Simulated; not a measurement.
# Elastic response of BPO4 (I-4) (96 atoms)

How stiff is BPO4 (I-4) (96 atoms), and how do its levels respond to strain?

Program: an electronic-structure code. Level of theory: Kohn-Sham DFT, LDA, PAW (set soft_2), plane waves. Results are calculated unless marked as measured.

The database entry behind the starting cell is an old determination (1934), so it need not match the best structure at ambient conditions.

### Step 1. Set-up

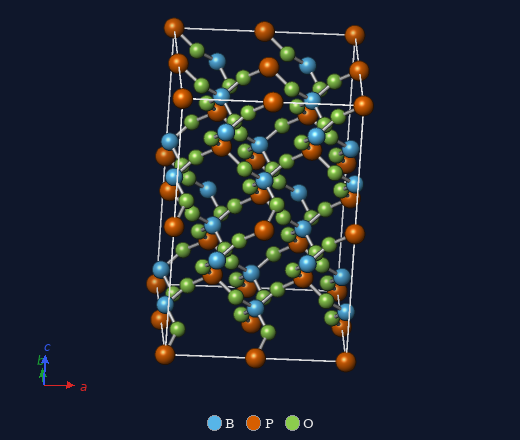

Start, viewed slightly off an axis; boron blue, phosphorus orange, oxygen green. Bonds to atoms that aren't drawn are left out. Some periodic images of atoms are drawn too.

The cell holds 96 atoms: 16 B, 16 P and 64 O. Cell: a = 8.664 Å, b = 8.664 Å, c = 13.280 Å, α = 90.0°, β = 90.0°, γ = 90.0°. It derives from BPO4 (I-4), repeated 2×2×2. BPO4, space group I-4, structure from the Crystallography Open Database, 2 x 2 x 2 conventional cells; every coordinate displaced by a Gaussian of 0.01 Å.

What the set-up can't give: Only the Γ point is sampled.

### Step 2. Single point at the start

A single point comes first, to see the forces before anything moves.

Input file input.yaml:

```yaml
crystal:
  lattice:
    - [8.664, 0.0, 0.0]
    - [0.0, 8.664, 0.0]
    - [0.0, 0.0, 13.28]
  atoms:
    - { symbol: B, position: [0.00044, 0.24869, 0.1259] }
    - { symbol: B, position: [0.24973, 4.0e-05, 0.37487] }
    - { symbol: P, position: [0.99927, 0.00095, 0.99928] }
    - { symbol: P, position: [0.24933, 0.2514, 0.24952] }
    - { symbol: O, position: [0.06845, 0.12829, 0.065] }
    - { symbol: O, position: [0.43204, 0.37273, 0.06594] }
    - { symbol: O, position: [0.12778, 0.43074, 0.43506] }
    - { symbol: O, position: [0.37005, 0.06699, 0.43585] }
    - { symbol: O, position: [0.31786, 0.37683, 0.31569] }
    - { symbol: O, position: [0.18293, 0.11948, 0.31425] }
    - { symbol: O, position: [0.38089, 0.17904, 0.18527] }
    - { symbol: O, position: [0.12043, 0.32028, 0.18464] }
    - { symbol: B, position: [0.99998, 0.24782, 0.62506] }
    - { symbol: B, position: [0.25095, 0.00123, 0.87453] }
    - { symbol: P, position: [0.00036, 0.99778, 0.49975] }
    - { symbol: P, position: [0.25084, 0.25135, 0.75064] }
    - { symbol: O, position: [0.06862, 0.13005, 0.56598] }
    - { symbol: O, position: [0.43119, 0.37068, 0.56549] }
    - { symbol: O, position: [0.13132, 0.43252, 0.93449] }
    - { symbol: O, position: [0.37163, 0.07126, 0.93462] }
    - { symbol: O, position: [0.32203, 0.38172, 0.81397] }
    - { symbol: O, position: [0.18177, 0.11926, 0.81622] }
    - { symbol: O, position: [0.38082, 0.1815, 0.68465] }
    - { symbol: O, position: [0.11906, 0.31937, 0.68499] }
    - { symbol: B, position: [0.00096, 0.74784, 0.1252] }
    - { symbol: B, position: [0.25097, 0.49916, 0.37426] }
    - { symbol: P, position: [0.99932, 0.50023, 0.99813] }
    - { symbol: P, position: [0.25044, 0.74807, 0.24849] }
    - { symbol: O, position: [0.06836, 0.62883, 0.06591] }
    - { symbol: O, position: [0.4292, 0.8714, 0.06443] }
    - { symbol: O, position: [0.12981, 0.93031, 0.43457] }
    - { symbol: O, position: [0.36967, 0.56818, 0.43367] }
    - { symbol: O, position: [0.32023, 0.88145, 0.31701] }
    - { symbol: O, position: [0.18401, 0.62033, 0.315] }
    - { symbol: O, position: [0.37968, 0.68231, 0.18449] }
    - { symbol: O, position: [0.12021, 0.8203, 0.18506] }
    - { symbol: B, position: [0.00074, 0.74931, 0.62456] }
    - { symbol: B, position: [0.25073, 0.50014, 0.87637] }
    - { symbol: P, position: [0.99917, 0.50013, 0.50157] }
    - { symbol: P, position: [0.2514, 0.74658, 0.7501] }
    - { symbol: O, position: [0.06806, 0.63133, 0.56661] }
    - { symbol: O, position: [0.42863, 0.87166, 0.56542] }
    - { symbol: O, position: [0.12932, 0.9321, 0.93365] }
    - { symbol: O, position: [0.36853, 0.56836, 0.93449] }
    - { symbol: O, position: [0.31941, 0.87747, 0.81537] }
    - { symbol: O, position: [0.17948, 0.62052, 0.81551] }
    - { symbol: O, position: [0.37985, 0.67991, 0.68478] }
    - { symbol: O, position: [0.11937, 0.81885, 0.68487] }
    - { symbol: B, position: [0.50001, 0.25025, 0.12495] }
    - { symbol: B, position: [0.75066, 0.00194, 0.3752] }
    - { symbol: P, position: [0.49956, 0.99916, 0.00027] }
    - { symbol: P, position: [0.75012, 0.2498, 0.25198] }
    - { symbol: O, position: [0.56901, 0.13018, 0.06652] }
    - { symbol: O, position: [0.93303, 0.372, 0.06621] }
    - { symbol: O, position: [0.63083, 0.43006, 0.4345] }
    - { symbol: O, position: [0.8682, 0.06882, 0.43475] }
    - { symbol: O, position: [0.82096, 0.38178, 0.31501] }
    - { symbol: O, position: [0.68115, 0.11973, 0.31531] }
    - { symbol: O, position: [0.88099, 0.18286, 0.18406] }
    - { symbol: O, position: [0.6183, 0.31842, 0.18368] }
    - { symbol: B, position: [0.49932, 0.25022, 0.62408] }
    - { symbol: B, position: [0.75058, 0.99843, 0.87379] }
    - { symbol: P, position: [0.49886, 0.99976, 0.49904] }
    - { symbol: P, position: [0.75023, 0.25174, 0.74944] }
    - { symbol: O, position: [0.56934, 0.13144, 0.56409] }
    - { symbol: O, position: [0.93457, 0.37079, 0.56597] }
    - { symbol: O, position: [0.6296, 0.43118, 0.93462] }
    - { symbol: O, position: [0.86952, 0.07155, 0.93349] }
    - { symbol: O, position: [0.82054, 0.37959, 0.81557] }
    - { symbol: O, position: [0.68021, 0.12087, 0.81423] }
    - { symbol: O, position: [0.8804, 0.18142, 0.68395] }
    - { symbol: O, position: [0.62042, 0.31984, 0.68333] }
    - { symbol: B, position: [0.50097, 0.75023, 0.12409] }
    - { symbol: B, position: [0.75049, 0.50024, 0.37447] }
    - { symbol: P, position: [0.50034, 0.49916, 0.9989] }
    - { symbol: P, position: [0.74868, 0.74949, 0.24934] }
    - { symbol: O, position: [0.56869, 0.63097, 0.06485] }
    - { symbol: O, position: [0.93286, 0.87121, 0.06552] }
    [... 12 atom lines left out ...]
    - { symbol: O, position: [0.6292, 0.93084, 0.93502] }
    - { symbol: O, position: [0.87209, 0.57042, 0.93346] }
    - { symbol: O, position: [0.81886, 0.88249, 0.8163] }
    - { symbol: O, position: [0.67871, 0.62175, 0.81611] }
    - { symbol: O, position: [0.87987, 0.6805, 0.68527] }
    - { symbol: O, position: [0.61919, 0.81983, 0.68493] }
kpoints:
  mp_grid: { grid: [1, 1, 1] }
hamiltonian:
  xc: lda
scf:
  occupations: { method: fixed }
output:
  forces: true
```

Launch:

```
$ dft run input.yaml --threads 4 --pin off --max-ram 8192MiB --backend cpu --events-out ev --progress --plain --runs-dir out
```

Numbers of over 12 decimals in the logs are rounded to 6 here.

What it wrote:

```text
[...]
Pseudopotentials: kind: paw
Pseudopotential: B, paw, valence charge 3, recommended cutoff 420 eV (normal), B.paw
Pseudopotential: P, paw, valence charge 5, recommended cutoff 420 eV (normal), P.paw
Pseudopotential: O, paw, valence charge 6, recommended cutoff 420 eV (normal), O.paw
[... 3 lines on functional and potentials left out ...]
Crystal: 96 atoms, lattice volume = 996.862 Å³
Basis set: ecut = 420 eV, 19557 PW (Γ)
Bands: 352, of which v1, the nominal top of the filled ones, is band 256 counted from 1 (255 counted from 0)
Symmetry: 1 space group operations
Space group: P1 (ITA 1), of the structure as read, at distance tolerance 1.0e-4 Å
k-points: 1
[... 10 lines on functional and potentials left out ...]
Initial density: superposition of atomic densities (neutral atoms: chi_scale 0, normalization atom), corrected by the library's trained network
Initial wavefunctions: pseudopotential atomic-orbital guess
[...]
SCF iter   1: F=—  HF=-49616.046801 eV  |F-HF|=—  |Δ(HF+E_count)|=         —  Δρ=1.31e-2  dr2=1.37e0  ethr=1.77e-3  ⟨swp⟩=6.0  Hψ=1378  notcnv=0  defer=94
preconditioner: auto → Resta (q_TF=auto, 2.442 Å⁻¹)  ε∞=3.2  [insulator: Δε(μ)=7.070 eV  Ē_g=17.911 eV  n_scr=238 (ndim 8)  ℏωp=26.6 eV  f_vac=0.130  ε∞_Penn≈3.2]
SCF iter   2: F=—  HF=-49615.651007 eV  |F-HF|=—  |Δ(HF+E_count)|=   3.96e-1  Δρ=3.46e-3  dr2=5.35e-2  ethr=2.68e-4  ⟨swp⟩=3.0  Hψ=556  notcnv=0  defer=94
SCF iter   3: F=—  HF=-49615.639691 eV  |F-HF|=—  |Δ(HF+E_count)|=   1.13e-2  Δρ=1.69e-3  dr2=1.82e-2  ethr=1.05e-5  ⟨swp⟩=2.0  Hψ=313  notcnv=0  defer=76
automatic band count: iteration 3 solves 334 bands in place of 352: the levels show a gap, and the empty bands left out lie too high to hold charge; the band table lists the bands solved (type scf.n_extra_bands for more)
SCF iter   4: F=—  HF=-49615.634948 eV  |F-HF|=—  |Δ(HF+E_count)|=   4.74e-3  Δρ=2.07e-4  dr2=4.06e-4  ethr=3.56e-6  ⟨swp⟩=3.0  Hψ=398  notcnv=0  defer=76
SCF iter   5: F=—  HF=-49615.635134 eV  |F-HF|=—  |Δ(HF+E_count)|=   1.86e-4  Δρ=1.67e-4  dr2=1.98e-4  ethr=7.92e-8  ⟨swp⟩=3.0  Hψ=563  notcnv=0  defer=76
SCF iter   6: F=—  HF=-49615.635062 eV  |F-HF|=—  |Δ(HF+E_count)|=   7.28e-5  Δρ=2.90e-5  dr2=6.38e-6  ethr=3.86e-8  ⟨swp⟩=3.0  Hψ=492  notcnv=0  defer=76
SCF iter   7: F=—  HF=-49615.634968 eV  |F-HF|=—  |Δ(HF+E_count)|=   9.35e-5  Δρ=7.31e-6  dr2=4.73e-7  ethr=1.25e-9  ⟨swp⟩=3.0  Hψ=527  notcnv=0  defer=76
SCF iter   8: F=-49615.634968 eV  HF=-49615.634968 eV  |F-HF|=4.19e-8  |Δ(HF+E_count)|=   3.01e-7  Δρ=3.50e-6  dr2=8.22e-8  ethr=1.95e-11  ⟨swp⟩=6.0  Hψ=1129  notcnv=0
SCF 1 converged in 8 iterations: F = -49615.634968 eV  dr2 = 8.22e-8
[...]
SCF converged after 8 iterations
Free energy (F): -49615.634968 eV
Harris-Foulkes:  -49615.634968 eV  (|F-HF|=4.19e-8)
Internal energy: -49615.634968 eV  (E = F + TS)
E sigma→0 (E₀):  -49615.634968 eV
Fermi energy:    2.784440 eV
--- Per-component energies (eV) ---
[...]
Σ components = -49615.634968   (vs F -49615.634968, Δ=0.00e0)
--- Forces (eV/Å), atoms counted from 1 ---
  atom   1  B      0.17748625     0.42759357    -0.57332587
  atom   2  B      0.15400672    -0.02733060    -0.14983474
  atom   3  P     -0.03027051    -0.38451385    -0.27864295
  atom   4  P      0.46873691    -1.39246405    -0.29760471
[...]
atom  96  O      1.03452055    -0.08336940     0.98500935
  max |Σ_I F_I| component: 2.25e-5 eV/Å
```

It took 4.2 s on 4 threads of Intel Xeon Platinum 8488C (Sapphire Rapids), shared host; peak memory 1.1 GiB.

The column dr2 measures how far the density is from self-consistency, as an energy; F and HF (Harris–Foulkes) agree once it is small.

The r.m.s. force at the start is 0.77 eV/Å.

### Step 3. Cell and atoms relaxed

Cell and atoms are freed together, to release stress as well as forces.

Input file input.yaml:

```yaml
crystal:
  lattice:
    - [8.664, 0.0, 0.0]
    - [0.0, 8.664, 0.0]
    - [0.0, 0.0, 13.28]
  atoms:
    [... the 96 atom lines of step 2 ...]
kpoints:
  mp_grid: { grid: [1, 1, 1] }
hamiltonian:
  xc: lda
scf:
  occupations: { method: fixed }
output:
  forces: true
relax:
  f_tol: 0.05
  max_steps: 150
  cell: {}
```

What it wrote:

```text
[...]
Crystal: 96 atoms, lattice volume = 996.862 Å³
Basis set: ecut = 420 eV, 19557 PW (Γ)
Bands: 352, of which v1, the nominal top of the filled ones, is band 256 counted from 1 (255 counted from 0)
Symmetry: 1 space group operations
[...]
k-points: 1
[...]
SCF iter   1: F=—  HF=-49616.046801 eV  |F-HF|=—  |Δ(HF+E_count)|=         —  Δρ=1.31e-2  dr2=1.37e0  ethr=1.77e-3  ⟨swp⟩=6.0  Hψ=1378  notcnv=0  defer=94
[...]
SCF iter   8: F=-49615.634968 eV  HF=-49615.634968 eV  |F-HF|=4.19e-8  |Δ(HF+E_count)|=   3.01e-7  Δρ=3.50e-6  dr2=8.22e-8  ethr=1.95e-11  ⟨swp⟩=6.0  Hψ=1129  notcnv=0
SCF 1 converged in 8 iterations: F = -49615.634968 eV  dr2 = 8.22e-8
[...]
relax step   1: F+E_penalty+E_count = -49615.63496839 eV  Δ(F+E_penalty+E_count) = +0.000e0 eV  max|allowed force component| = 2.126e0 eV/Å  Δτ_max = 0.0000 Å  P = -1.058 GPa  Ω = 996.862 Å³  (8 SCF iters, dr2 threshold 1.00e-7 eV, accepted)
[...]
relax step   2: F+E_penalty+E_count = -49616.50401341 eV  Δ(F+E_penalty+E_count) = -8.690e-1 eV  max|allowed force component| = 1.354e0 eV/Å  Δτ_max = 0.0267 Å  P = -1.100 GPa  Ω = 996.907 Å³  energy of the carried Pulay correction = -2.925e-4 eV  (6 SCF iters, dr2 threshold 9.60e-6 eV, accepted)
[...]
relax step   3: F+E_penalty+E_count = -49617.01807039 eV  Δ(F+E_penalty+E_count) = -5.141e-1 eV  max|allowed force component| = 3.272e-2 eV/Å  Δτ_max = 0.0359 Å  P = -0.145 GPa  Ω = 992.045 Å³  energy of the carried Pulay correction = +3.110e-2 eV  (7 SCF iters, dr2 threshold 9.60e-6 eV, accepted)
[...]
relax step   4: F+E_penalty+E_count = -49617.03792996 eV  Δ(F+E_penalty+E_count) = -1.986e-2 eV  max|allowed force component| = 5.724e-3 eV/Å  Δτ_max = 0.0101 Å  P = -0.029 GPa  Ω = 989.625 Å³  energy of the carried Pulay correction = +4.678e-2 eV  (6 SCF iters, dr2 threshold 2.73e-7 eV, accepted)
relax step   5: F+E_penalty+E_count = -49616.99208870 eV  Δ(F+E_penalty+E_count) = +4.584e-2 eV  max|allowed force component| = 5.369e-3 eV/Å  Δτ_max = 0.0000 Å  P = -0.104 GPa  Ω = 989.625 Å³  stress off target by 1.25e-1 GPa  SCF on the basis re-selected at this cell (its energy is not comparable with the rows above)  (5 SCF iters)
[...]
relax step   6: F+E_penalty+E_count = -49617.01024869 eV  Δ(F+E_penalty+E_count) = -1.816e-2 eV  max|allowed force component| = 3.227e-3 eV/Å  Δτ_max = 0.0042 Å  P = +0.030 GPa  Ω = 986.888 Å³  energy of the carried Pulay correction = +1.749e-2 eV  (7 SCF iters, dr2 threshold 3.92e-8 eV, accepted)
[...]
relax step   7: F+E_penalty+E_count = -49617.00602092 eV  Δ(F+E_penalty+E_count) = +4.228e-3 eV  max|allowed force component| = 3.634e-4 eV/Å  Δτ_max = 0.0011 Å  P = -0.001 GPa  Ω = 987.589 Å³  energy of the carried Pulay correction = +1.306e-2 eV  (6 SCF iters, dr2 threshold 7.23e-9 eV, accepted)
[...]
relax step   8: F+E_penalty+E_count = -49616.97872522 eV  Δ(F+E_penalty+E_count) = +2.730e-2 eV  max|allowed force component| = 5.171e-4 eV/Å  Δτ_max = 0.0000 Å  P = -0.016 GPa  Ω = 987.589 Å³  stress off target by 2.14e-2 GPa  SCF on the basis re-selected at this cell (its energy is not comparable with the rows above)  (4 SCF iters)
[...]
SCF converged after 4 iterations
Free energy (F): -49616.978725 eV
[...]
Internal energy: -49616.978725 eV  (E = F + TS)
E sigma→0 (E₀):  -49616.978725 eV
Fermi energy:    2.782108 eV
[...]
Σ components = -49616.978725   (vs F -49616.978725, Δ=0.00e0)
--- Forces (eV/Å), atoms counted from 1 ---
  atom   1  B     -0.00004520    -0.00005989     0.00008900
  atom   2  B     -0.00000336    -0.00032084     0.00002775
  atom   3  P     -0.00020959     0.00021954    -0.00002695
  atom   4  P      0.00036160    -0.00007455    -0.00004541
[...]
atom  96  O     -0.00032219    -0.00021566    -0.00004678
  max |Σ_I F_I| component: 4.44e-6 eV/Å
--- Stress (GPa, compression-positive) ---
       -0.021021       0.000341      -0.000565
        0.000340      -0.021016       0.001089
       -0.000565       0.001089      -0.006123
  P = ⅓ Tr σ = -0.0161 GPa (-0.161 kbar)
--- Relaxed structure (6 steps of the walk, 6 accepted, 2 SCFs on fresh bases) ---
  F+E_penalty+E_count = -49616.97872522 eV   max|allowed force component| = 5.171e-4 eV/Å   (the final SCF, on the basis selected at the relaxed cell)
  cell:  # Å, volume = 987.5892 Å³
    - [8.636382, -2.5064321065259024e-5, 3.44914235961668e-5]
    - [-2.5064321065259024e-5, 8.636385, -8.139314946355187e-5]
    - [5.28677406921855e-5, -0.000124758, 13.240747]
  atoms:
    - { symbol: B, position: [0.000201111, 0.250172, 0.124945] }
    - { symbol: B, position: [0.250190, 0.00016562, 0.374946] }
    - { symbol: P, position: [1.000199, 0.000167308, 0.999945] }
    - { symbol: P, position: [0.250200, 0.250165, 0.249945] }
[...]
- { symbol: O, position: [0.620360, 0.820577, 0.686415] }
```

Elapsed: 32 s, on 4 threads; peak memory 1.1 GiB.

The relaxation converged after 6 steps, with a largest force component of 5.2e-4 eV/Å.

[end of part 1 of 3]

[Logs are printed without paths, hosts, clocks, repeated set-up lines and the standing remarks that a program may print on its own settings, such as how far it seeks lower states.]

[Hosts, paths, dates, database ids (printed as entryN), source tags and the programs' standing remarks are cut or masked in the printed files.]
